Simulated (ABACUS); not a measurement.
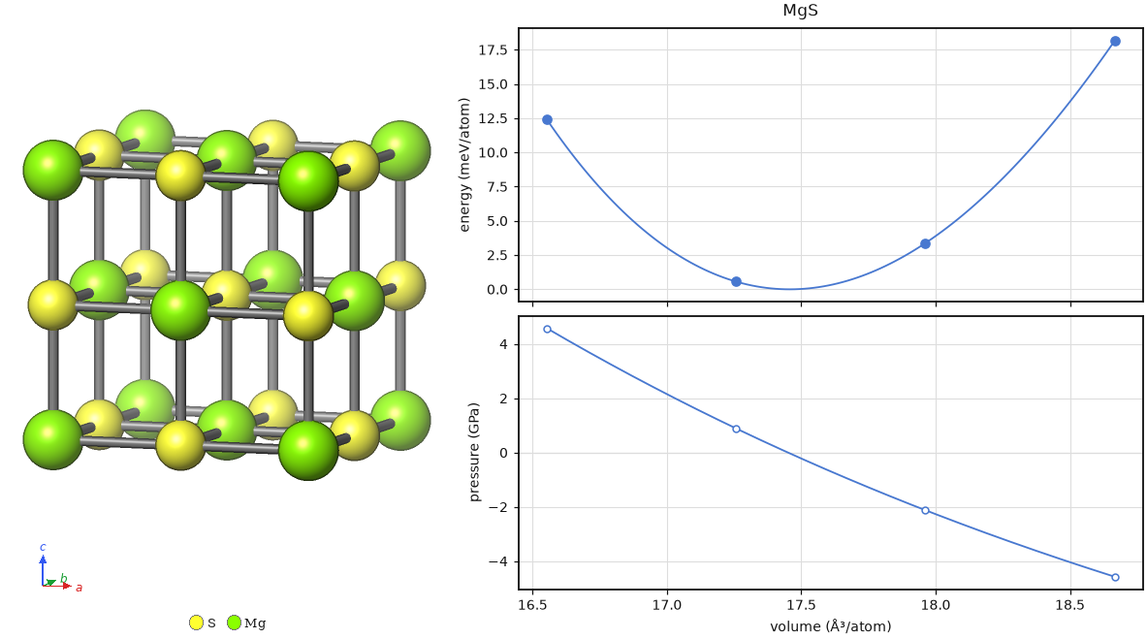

Plotted: energy and pressure against volume for MgS, space group Fm-3m (No. 225). The conventional cell is drawn beside the plot.

Cell as given: a = 3.679 Å, b = 3.679 Å, c = 3.679 Å, α = 60.00°, β = 60.00°, γ = 60.00°; 2 atoms.

Method: DFT in plane waves or numerical atomic orbitals with pseudopotentials, no spin polarisation; energies at scaled volumes of the given cell, shape and fractions fixed, counted from the fit's minimum, third-order Birch-Murnaghan fit (ABACUS 3.10.1). Level: PBEsol.

k mesh 7×7×7; occupations Fermi–Dirac; smearing width 0.05 eV; potentials PseudoDojo NC SR 0.5 PBE stringent; wave cutoff 1143 eV; density cutoff 4572 eV; program settings basis pw.

Q: What equilibrium volume and bulk modulus follow from the curve?

A: A third-order Birch–Murnaghan fit gives V0 = 17.46 Å³/atom, B0 = 77.7 GPa and B′ = 4.0.

Q: Read off the course of the pressure.

A: It falls from 4.58 GPa at volume 16.55 Å³/atom to −4.57 GPa at 18.67 Å³/atom, and changes sign near 17.47 Å³/atom.

Time and hardware: 4 of the runs behind this (PBEsol equation of state; inputs of 2 atoms) needed 2.6 to 3.4 s of wall time each, on 4 MPI ranks of Intel Xeon 6975P-C (Granite Rapids). The hosts were shared with other jobs.
